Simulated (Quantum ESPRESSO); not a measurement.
## Carriers in NaYS2

Wanted: the gap, valleys, effective masses and constant-relaxation-time transport of NaYS2.

Method: DFT LDA, scalar-relativistic, plane waves, PseudoDojo norm-conserving pseudopotentials, in Quantum ESPRESSO 7.5.

### Step 1. The starting structure

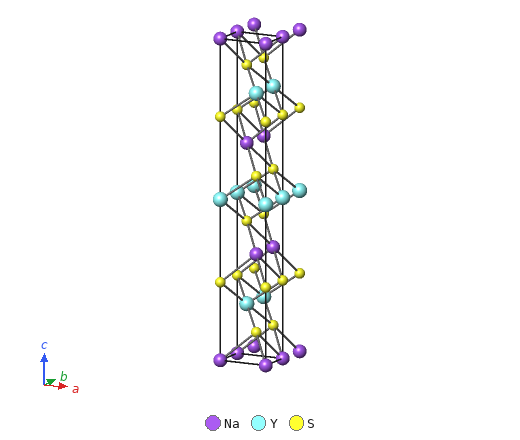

The starting structure, seen slightly off an axis (sodium purple, yttrium teal, sulfur yellow). 1×2×1 cells are drawn. This picture shows the conventional cell, with its axes. Bonds to atoms that aren't drawn are left out. Some periodic images of atoms are drawn too.

### Step 2. A first look on a coarse mesh

A cheap first run: it tells metal from semiconductor and sets the mesh and the occupations of what follows.

probe.in reads:

```
 &control
    calculation='scf',
    prefix='x',
    outdir='./tmp',
    pseudo_dir='./pseudo',
    tprnfor=.true.,
    tstress=.true.,
    verbosity='high',
 /
 &system
    ibrav=0,
    nat=4,
    ntyp=3,
    ecutwfc=88.0,
    occupations='smearing',
    smearing='gaussian',
    degauss=0.01,
 /
 &electrons
    conv_thr=1.0d-07,
    mixing_beta=0.7,
    electron_maxstep=100,
 /
ATOMIC_SPECIES
 Na     22.9898  Na.upf
 Y      88.9058  Y.upf
 S      32.0600  S.upf
CELL_PARAMETERS angstrom
     1.980199998    1.143269002    6.622333000
    -1.980199998    1.143269002    6.622333000
     0.000000000   -2.286538004    6.622333000
ATOMIC_POSITIONS crystal
 Na     0.000000000   0.000000000   0.000000000
 Y      0.500000000   0.500000000   0.500000000
 S      0.242600000   0.242600000   0.242600000
 S      0.757400000   0.757400000   0.757400000
K_POINTS automatic
 6 6 6 0 0 0
```

Launch:

```sh
OMP_NUM_THREADS=1 mpirun -n 4 pw.x -nk 4 -in probe.in > probe.out
```

What it wrote:

```text
Program PWSCF v.7.5

     This program is part of the open-source Quantum ESPRESSO suite
     for quantum simulation of materials; please cite
         "P. Giannozzi et al., J. Phys.:Condens. Matter 21 395502 (2009);
         "P. Giannozzi et al., J. Phys.:Condens. Matter 29 465901 (2017);
         "P. Giannozzi et al., J. Chem. Phys. 152 154105 (2020);
     in publications or presentations arising from this work. More details at

     Message from routine setup:
     using ibrav=0 with symmetry is DISCOURAGED, use correct ibrav instead

     G-vector sticks info
     --------------------
     sticks:   dense  smooth     PW     G-vecs:    dense   smooth      PW
     Sum        2665    2665    793                67803    67803   10847

     Using Slab Decomposition

     bravais-lattice index     =            0
     lattice parameter (alat)  =      13.2394  a.u.
     unit-cell volume          =     607.0387 (a.u.)^3
     number of atoms/cell      =            4
     number of atomic types    =            3
     number of electrons       =        32.00
     number of Kohn-Sham states=           20
     kinetic-energy cutoff     =      88.0000  Ry
     charge density cutoff     =     352.0000  Ry
     scf convergence threshold =      1.0E-07
     mixing beta               =       0.7000
     number of iterations used =            8  plain     mixing
     Exchange-correlation= SLA  PW   NOGX NOGC
                           (   1   4   0   0   0   0   0)

     celldm(1)=  13.239356  celldm(2)=   0.000000  celldm(3)=   0.000000
     celldm(4)=   0.000000  celldm(5)=   0.000000  celldm(6)=   0.000000

     crystal axes: (cart. coord. in units of alat)
               a(1) = (   0.282645   0.163185   0.945242 )
               a(2) = (  -0.282645   0.163185   0.945242 )
               a(3) = (   0.000000  -0.326370   0.945242 )

     reciprocal axes: (cart. coord. in units 2 pi/alat)
               b(1) = (  1.769004  1.021335  0.352643 )
               b(2) = ( -1.769004  1.021335  0.352643 )
               b(3) = (  0.000000 -2.042670  0.352643 )

     PseudoPot. # 1 for Na read from file:
     ./pseudo/Na.upf
     Pseudo is Norm-conserving, Zval =  9.0
     Using radial grid of 1968 points,  4 beta functions with:
                l(1) =   0
                l(2) =   0
                l(3) =   1
                l(4) =   1

     PseudoPot. # 2 for Y  read from file:
     ./pseudo/Y.upf
     Pseudo is Norm-conserving + core correction, Zval = 11.0
     Using radial grid of 1724 points,  6 beta functions with:
                l(1) =   0
                l(2) =   0
                l(3) =   1
                l(4) =   1
                l(5) =   2
                l(6) =   2

     PseudoPot. # 3 for S  read from file:
     ./pseudo/S.upf
     Pseudo is Norm-conserving + core correction, Zval =  6.0
     Using radial grid of 1132 points,  6 beta functions with:
                l(1) =   0
                l(2) =   0
                l(3) =   1
                l(4) =   1
                l(5) =   2
                l(6) =   2

     atomic species   valence    mass     pseudopotential
     Na                9.00    22.98980     Na( 1.00)
     Y                11.00    88.90580     Y ( 1.00)
     S                 6.00    32.06000     S ( 1.00)

     12 Sym. Ops., with inversion, found

                                    s                        frac. trans.

      isym =  1     identity

 cryst.   s( 1) = (     1          0          0      )
                  (     0          1          0      )
                  (     0          0          1      )

 cart.    s( 1) = (  1.0000000 -0.0000000 -0.0000000 )
                  (  0.0000000  1.0000000  0.0000000 )
                  ( -0.0000000 -0.0000000  1.0000000 )

      isym =  2     180 deg rotation - cart. axis [1,0,0]

 cryst.   s( 2) = (     0         -1          0      )
                  (    -1          0          0      )
                  (     0          0         -1      )

 cart.    s( 2) = (  1.0000000  0.0000000  0.0000000 )
                  (  0.0000000 -1.0000000 -0.0000000 )
                  ( -0.0000000  0.0000000 -1.0000000 )

      isym =  3     120 deg rotation - cryst. axis [0,0,1]

 cryst.   s( 3) = (     0          1          0      )
                  (     0          0          1      )
                  (     1          0          0      )

 cart.    s( 3) = ( -0.5000000 -0.8660254 -0.0000000 )
                  (  0.8660254 -0.5000000  0.0000000 )
                  ( -0.0000000  0.0000000  1.0000000 )

      isym =  4     120 deg rotation - cryst. axis [0,0,-1]

 cryst.   s( 4) = (     0          0          1      )
                  (     1          0          0      )
                  (     0          1          0      )

 cart.    s( 4) = ( -0.5000000  0.8660254 -0.0000000 )
                  ( -0.8660254 -0.5000000  0.0000000 )
                  (  0.0000000  0.0000000  1.0000000 )

      isym =  5     180 deg rotation - cryst. axis [0,1,0]

 cryst.   s( 5) = (    -1          0          0      )
[...]
cart.    s( 5) = ( -0.5000000 -0.8660254  0.0000000 )
[...]
isym =  6     180 deg rotation - cryst. axis [1,1,0]

 cryst.   s( 6) = (     0          0         -1      )
[...]
cart.    s( 6) = ( -0.5000000  0.8660254  0.0000000 )
[...]
isym =  7     inversion

 cryst.   s( 7) = (    -1          0          0      )
[...]
cart.    s( 7) = ( -1.0000000  0.0000000  0.0000000 )
[...]
isym =  8     inv. 180 deg rotation - cart. axis [1,0,0]

 cryst.   s( 8) = (     0          1          0      )
[...]
cart.    s( 8) = ( -1.0000000 -0.0000000 -0.0000000 )
[...]
isym =  9     inv. 120 deg rotation - cryst. axis [0,0,1]

 cryst.   s( 9) = (     0         -1          0      )
[...]
cart.    s( 9) = (  0.5000000  0.8660254  0.0000000 )
[...]
isym = 10     inv. 120 deg rotation - cryst. axis [0,0,-1]

 cryst.   s(10) = (     0          0         -1      )
[...]
cart.    s(10) = (  0.5000000 -0.8660254  0.0000000 )
[...]
isym = 11     inv. 180 deg rotation - cryst. axis [0,1,0]

 cryst.   s(11) = (     1          0          0      )
                  (     0          0          1      )
                  (     0          1          0      )

 cart.    s(11) = (  0.5000000  0.8660254 -0.0000000 )
                  (  0.8660254 -0.5000000  0.0000000 )
[...]
k =-0.2948-0.1702 0.2939 (  8451 PWs)   bands (ev):

[...]
k =-0.2948 1.5320 0.0000 (  8451 PWs)   bands (ev):

[...]
k =-0.2948 1.1916 0.0588 (  8467 PWs)   bands (ev):

[...]
k =-0.2948 0.8511 0.1175 (  8458 PWs)   bands (ev):

[...]
k = 1.1793 0.6809-0.2939 (  8446 PWs)   bands (ev):

[...]
k = 1.1793 0.3404-0.2351 (  8477 PWs)   bands (ev):

[...]
k = 1.1793-0.0000-0.1763 (  8470 PWs)   bands (ev):

[...]
occupation numbers
[...]
k = 0.8845 0.5107-0.1763 (  8456 PWs)   bands (ev):

[...]
occupation numbers
[...]
k = 0.0000-0.0000 0.3526 (  8492 PWs)   bands (ev):

[...]
occupation numbers
[...]
k = 0.0000 1.7022 0.0588 (  8437 PWs)   bands (ev):

[...]
occupation numbers
[...]
k = 0.0000 1.3618 0.1175 (  8463 PWs)   bands (ev):

[...]
7.8622   9.9929  10.2333  10.5426

     occupation numbers
[...]
0.0000   0.0000   0.0000   0.0000

          k = 1.4742 0.8511-0.2351 (  8433 PWs)   bands (ev):

[...]
8.5108   9.3707   9.5564  10.2043

     occupation numbers
[...]
0.0000   0.0000   0.0000   0.0000

          k = 1.4742 0.5107-0.1763 (  8462 PWs)   bands (ev):

   -44.3104 -35.7512 -16.8278 -16.8230 -16.8200 -15.8722 -15.8539 -15.7719
    -5.3935  -5.2601   2.8241   3.0881   3.8907   4.2424   4.4238   5.0355
     8.6791   8.8299  10.4820  10.4871

     occupation numbers
     1.0000   1.0000   1.0000   1.0000   1.0000   1.0000   1.0000   1.0000
     1.0000   1.0000   1.0000   1.0000   1.0000   1.0000   1.0000   1.0000
     0.0000   0.0000   0.0000   0.0000

          k = 0.0000 0.0000-0.5290 (  8468 PWs)   bands (ev):

   -44.3108 -35.7602 -16.8256 -16.8164 -16.8164 -15.8934 -15.7281 -15.7281
    -5.8575  -5.2581   2.9945   3.9059   3.9278   3.9278   5.3884   5.3884
     8.8931   8.8931   9.0649  10.9628

     occupation numbers
     1.0000   1.0000   1.0000   1.0000   1.0000   1.0000   1.0000   1.0000
     1.0000   1.0000   1.0000   1.0000   1.0000   1.0000   1.0000   1.0000
     0.0000   0.0000   0.0000   0.0000

     the Fermi energy is     6.6368 ev

!    total energy              =    -217.73891644 Ry
     estimated scf accuracy    <          7.4E-09 Ry
     smearing contrib. (-TS)   =      -0.00000000 Ry
     internal energy E=F+TS    =    -217.73891644 Ry

     The total energy is F=E-TS. E is the sum of the following terms:
     one-electron contribution =     -89.61333523 Ry
     hartree contribution      =      54.61913508 Ry
     xc contribution           =     -42.00991183 Ry
     ewald contribution        =    -140.73480446 Ry

     convergence has been achieved in   8 iterations

     Forces acting on atoms (cartesian axes, Ry/au):

     atom    1 type  1   force =     0.00000000    0.00000000   -0.00000000
     atom    2 type  2   force =     0.00000000   -0.00000000    0.00000000
     atom    3 type  3   force =     0.00000000    0.00000000   -0.00687120
     atom    4 type  3   force =    -0.00000000   -0.00000000    0.00687120
     The non-local contrib.  to forces
     atom    1 type  1   force =     0.00000000    0.00000000   -0.00000000
     atom    2 type  2   force =    -0.00000000    0.00000000   -0.00000000
     atom    3 type  3   force =    -0.00000000   -0.00000000   -0.01352927
     atom    4 type  3   force =     0.00000000    0.00000000    0.01352927
     The ionic contribution  to forces
     atom    1 type  1   force =    -0.00000000   -0.00000000   -0.00000000
     atom    2 type  2   force =     0.00000000    0.00000000    0.00000000
     atom    3 type  3   force =     0.00000000    0.00000000    2.40625060
     atom    4 type  3   force =     0.00000000   -0.00000000   -2.40625060
     The local contribution  to forces
     atom    1 type  1   force =    -0.00000000    0.00000000    0.00000000
     atom    2 type  2   force =     0.00000000   -0.00000000    0.00000000
     atom    3 type  3   force =     0.00000000   -0.00000000   -2.39653501
     atom    4 type  3   force =    -0.00000000    0.00000000    2.39653501
     The core correction contribution to forces
[...]
The Hubbard contrib.    to forces
     atom    1 type  1   force =     0.00000000    0.00000000    0.00000000
     atom    2 type  2   force =     0.00000000    0.00000000    0.00000000
     atom    3 type  3   force =     0.00000000    0.00000000    0.00000000
     atom    4 type  3   force =     0.00000000    0.00000000    0.00000000
     The SCF correction term to forces
     atom    1 type  1   force =     0.00000000    0.00000000   -0.00000000
     atom    2 type  2   force =     0.00000000    0.00000000    0.00000000
     atom    3 type  3   force =     0.00000000   -0.00000000   -0.00015110
     atom    4 type  3   force =    -0.00000000    0.00000000    0.00015110

     Total force =     0.009717     Total SCF correction =     0.000214

     Computing stress (Cartesian axis) and pressure

          total   stress  (Ry/bohr**3)                   (kbar)     P=      -31.27
  -0.00021597  -0.00000000   0.00000000          -31.77       -0.00        0.00
  -0.00000000  -0.00021597   0.00000000           -0.00      -31.77        0.00
   0.00000000  -0.00000000  -0.00020574            0.00       -0.00      -30.26

     kinetic stress (kbar)  15184.52      0.00      0.00
                                0.00  15184.52     -0.00
                                0.00     -0.00  15183.66

     local   stress (kbar)  -5671.98      0.00      0.00
                                0.00  -5671.98      0.00
                                0.00      0.00  -4298.62

     nonloc. stress (kbar)   -165.82      0.00     -0.00
                                0.00   -165.82     -0.00
                                0.00     -0.00   -167.85

     hartree stress (kbar)   4547.83     -0.00     -0.00
                               -0.00   4547.83      0.00
                               -0.00      0.00   4140.33

     exc-cor stress (kbar)   -469.74      0.00      0.00
                                0.00   -469.74      0.00
                                0.00      0.00   -469.74

     corecor stress (kbar)  -2408.90      0.00      0.00
                                0.00  -2408.90     -0.00
                                0.00     -0.00  -2408.80

     ewald   stress (kbar) -11047.67     -0.00     -0.00
                               -0.00 -11047.67      0.00
                               -0.00      0.00 -12009.25

     hubbard stress (kbar)      0.00      0.00      0.00
                                0.00      0.00      0.00
                                0.00      0.00      0.00

     DFT-D   stress (kbar)      0.00      0.00      0.00
[...]
XDM     stress (kbar)      0.00      0.00      0.00
[...]
dft-nl  stress (kbar)      0.00      0.00      0.00
                                0.00      0.00      0.00
                                0.00      0.00      0.00

     TS-vdW  stress (kbar)      0.00      0.00      0.00
                                0.00      0.00      0.00
                                0.00      0.00      0.00

     MDB     stress (kbar)      0.00      0.00      0.00
                                0.00      0.00      0.00
                                0.00      0.00      0.00

     3D-RISM stress (kbar)      0.00      0.00      0.00
                                0.00      0.00      0.00
                                0.00      0.00      0.00

     Writing all to output data dir ./tmp/x.save/ :
     XML data file, charge density, pseudopotentials, collected wavefunctions

   JOB DONE.
```

The job ended after 41 s (4 MPI ranks of Arm Neoverse V2, shared host; peak memory 0.15 GiB).

Numbers from this step:

```yaml
free_energy: -2962.4889 eV
energy_per_atom: -740.6222 eV
volume_per_atom: 22.49 Å³
pressure: -3.127 GPa
gap_on_the_ground_state_mesh: 2.103 eV
```

Force by atom:

```
atom  x (eV/Å)  y (eV/Å)  z (eV/Å)   size
 Na1     0.000     0.000     0.000  0.000
  Y2     0.000     0.000     0.000  0.000
  S3     0.000     0.000    -0.177  0.177
  S4     0.000     0.000     0.177  0.177
```

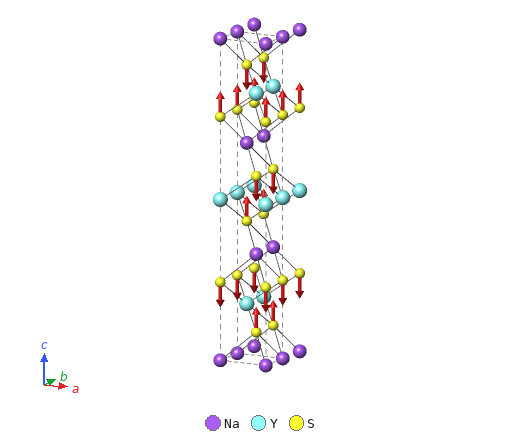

Force as arrows, the longest 0.177 eV/Å. Bonds to atoms that aren't drawn are left out. 1×2×1 conventional cells are drawn. Some periodic images of atoms are drawn too.

The cell starts stretched (-3.1 GPa), and the mesh shows a gap of 2.10 eV.

(Part 1 of 5 ends here.)

[Launcher and loader lines and one remark on files are left out of these logs.]

[Logs are printed without paths, hosts, clocks, repeated set-up lines and the standing remarks that a program may print on its own settings, such as how far it seeks lower states.]

[Hosts, paths, dates, database ids (printed as entryN), source tags and the programs' standing remarks are cut or masked in the printed files.]
